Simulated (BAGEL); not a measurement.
# CH2F2 (SMILES FCF): HF/aug-cc-pVDZ (density fitting with qzvpp-jkfit)

Aim: the energy change on altering one bond length of CH2F2 at HF/aug-cc-pVDZ (density fitting with qzvpp-jkfit), from 2 runs. 

The calculation is run with BAGEL 1.2.2.

16 further runs of the same task are left out: 16 set aside as unsound or not needed.

**What was measured.**

NIST CCCBDB quotes, for the gas: dipole moment 1.97 D.

The runs below are set against these values where they give the same quantity.

## 1. The system as given

CH2F2 has 5 atoms, charge 0, and is taken as a singlet. SMILES: `FCF`. Geometry: relaxed at PBE0-D4/def2-TZVP.

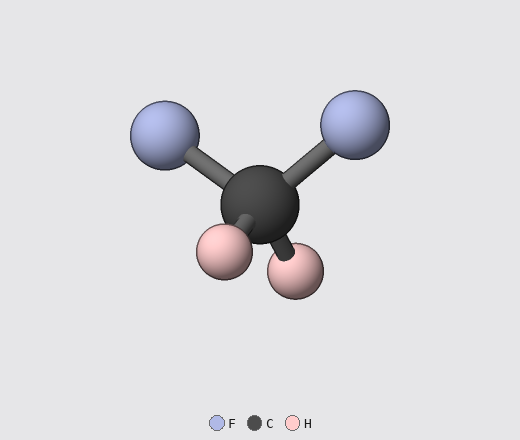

The structure, seen from a chosen angle (fluorine light blue, carbon dark grey, hydrogen pink).

## 2. A single-point energy at HF/aug-cc-pVDZ (density fitting with qzvpp-jkfit)

Contents of hf.json:

```json
{ "bagel": [

{
  "title": "molecule",
  "basis": "aug-cc-pvdz.json",
  "df_basis": "qzvpp-jkfit",
  "angstrom": "true",
  "geometry": [
    { "atom": "F", "xyz": [      -1.073300,       0.191200,       0.698300 ] },
    { "atom": "C", "xyz": [       0.010100,      -0.016900,      -0.082300 ] },
    { "atom": "F", "xyz": [       1.090500,      -0.179200,       0.713200 ] },
    { "atom": "H", "xyz": [      -0.142700,      -0.932900,      -0.659500 ] },
    { "atom": "H", "xyz": [       0.165300,       0.864200,      -0.711100 ] }
  ]
},

{
  "title": "hf"
},

{
  "title": "print",
  "file": "orbitals.molden",
  "orbitals": "true"
}

]}
```

The basis set aug-cc-pVDZ is read from a file made from the Basis Set Exchange's data (not shown).

Command:

```console
BAGEL_NUM_THREADS=1 BAGEL hf.json > hf.out
```

Standard output:

```text
* using 1 threads per process

  ===============================================================
  ===============================================================

  *** Geometry ***

  { "atom" : "F", "xyz" : [     -2.028243,      0.361316,      1.319596 ] },
  { "atom" : "C", "xyz" : [      0.019086,     -0.031936,     -0.155524 ] },
  { "atom" : "F", "xyz" : [      2.060746,     -0.338639,      1.347753 ] },
  { "atom" : "H", "xyz" : [     -0.269664,     -1.762926,     -1.246274 ] },
  { "atom" : "H", "xyz" : [      0.312372,      1.633101,     -1.343784 ] },

  Number of auxiliary basis functions:      265

  Since a DF basis is specified, we compute 2- and 3-index integrals:
    o Being stored without compression. Storage requirement is 0.016 GB

  Number of basis functions:       87
  Number of electrons      :       26

    * METHOD: MOLECULE                             0.08

  *** RHF ***

  === Nuclear Repulsion ===
    77.4682105308

      * DIIS with orbital gradients will be used.

  === RHF iteration (aug-cc-pvdz.json) ===
      0       -237.73147242          0.01729636           0.02
      1       -237.86265411          0.01269350           0.03
      2       -237.93027606          0.00159607           0.02
      3       -237.93157459          0.00045644           0.02
      4       -237.93164730          0.00011532           0.03
      5       -237.93166014          0.00002405           0.03
      6       -237.93166074          0.00000425           0.03
      7       -237.93166076          0.00000055           0.03
      8       -237.93166076          0.00000012           0.02
      9       -237.93166076          0.00000003           0.02
     10       -237.93166076          0.00000001           0.02
     11       -237.93166076          0.00000000           0.02
    * SCF iteration converged.

    * Permanent dipole moment:
           (   -0.001615,     0.024900,     0.856133) a.u.

    * METHOD: HF                                   0.38

    * METHOD: PRINT                                0.01

  ===============================================================
```

It took 0.73 s on 1 thread of Intel Xeon Platinum 8488C (Sapphire Rapids), shared host.

## 3. The distorted shape

Contents of input.json:

```json
{ "bagel" : [

{
  "title" : "molecule",
  "basis" : "aug-cc-pvdz.json",
  "df_basis" : "qzvpp-jkfit",
  "angstrom" : "true",
  "geometry" : [
    { "atom" : "F", "xyz" : [      -1.259544,      -0.866143,       1.452876 ] },
    { "atom" : "C", "xyz" : [      -0.176144,      -1.074243,       0.672276 ] },
    { "atom" : "F", "xyz" : [       0.904256,      -1.236543,       1.467776 ] },
    { "atom" : "H", "xyz" : [      -0.328944,      -1.990243,       0.095076 ] },
    { "atom" : "H", "xyz" : [       0.165300,       0.864200,      -0.711100 ] }
  ]
},

{ "title" : "hf" },

{ "title" : "print", "file" : "orbitals.molden", "orbitals" : "true" }

]}
```

The basis set aug-cc-pVDZ is read from a file made from the Basis Set Exchange's data (not shown).

Command:

```console
BAGEL_NUM_THREADS=1 BAGEL input.json > input.out
```

Standard output:

```text
* using 1 threads per process

  ===============================================================
  ===============================================================

  *** Geometry ***

  { "atom" : "F", "xyz" : [     -2.380193,     -1.636773,      2.745538 ] },
  { "atom" : "C", "xyz" : [     -0.332864,     -2.030025,      1.270418 ] },
  { "atom" : "F", "xyz" : [      1.708796,     -2.336728,      2.773695 ] },
  { "atom" : "H", "xyz" : [     -0.621614,     -3.761014,      0.179668 ] },
  { "atom" : "H", "xyz" : [      0.312372,      1.633101,     -1.343784 ] },

  Number of auxiliary basis functions:      265

  Since a DF basis is specified, we compute 2- and 3-index integrals:
    o Being stored without compression. Storage requirement is 0.016 GB

  Number of basis functions:       87
  Number of electrons      :       26

    * METHOD: MOLECULE                             0.07

  *** RHF ***

  === Nuclear Repulsion ===
    74.0490949383

      * DIIS with orbital gradients will be used.

  === RHF iteration (aug-cc-pvdz.json) ===
      0       -237.44823323          0.01860545           0.02
      1       -237.59772803          0.01542777           0.02
      2       -237.71232047          0.00212987           0.02
      3       -237.71613259          0.00053212           0.02
      4       -237.71636400          0.00027796           0.02
      5       -237.71642463          0.00006650           0.02
      6       -237.71643022          0.00001218           0.02
      7       -237.71643038          0.00000333           0.02
      8       -237.71643039          0.00000096           0.02
      9       -237.71643039          0.00000030           0.02
     10       -237.71643039          0.00000015           0.03
     11       -237.71643039          0.00000005           0.03
     12       -237.71643039          0.00000001           0.02
     13       -237.71643039          0.00000000           0.02
    * SCF iteration converged.

    * Permanent dipole moment:
           (    0.099795,     0.595648,     0.318420) a.u.

    * METHOD: HF                                   0.39

    * METHOD: PRINT                                0.01

  ===============================================================
```

Run time: 0.7 s. Hardware: 1 thread of Intel Xeon Platinum 8488C (Sapphire Rapids), shared host.

## 4. Outcome

Level: HF/aug-cc-pVDZ (density fitting with qzvpp-jkfit).

| quantity | value |
| --- | --- |
| first shape: total energy | -237.93166 Eh |
| first shape: dipole moment | 2.18 D |
| first shape: HOMO energy | -14.56 eV |
| first shape: LUMO energy | 0.93 eV |
| first shape: HOMO–LUMO gap | 15.50 eV |
| distorted shape: total energy | -237.71643 Eh |
| distorted shape: dipole moment | 1.74 D |
| distorted shape: HOMO energy | -9.88 eV |
| distorted shape: LUMO energy | -0.61 eV |
| distorted shape: HOMO–LUMO gap | 9.27 eV |
| energy change with the C2–H5 bond stretched from 1.094 to 2.406 Å | 5.857 eV |

What this shows: One bond (distorted shape) is far stretched, which a spin-restricted single reference describes badly; a broken-symmetry solution may lie lower. With the C2–H5 bond stretched from 1.094 to 2.406 Å the energy rises by 5.86 eV (565 kJ/mol). The first shape isn't relaxed at this level, so the change isn't measured from a minimum. A restricted reference can't describe the breaking bond well at this length. The measured dipole moment is 1.97 D (NIST CCCBDB); the computed value is 0.21 D (11 %) too high.
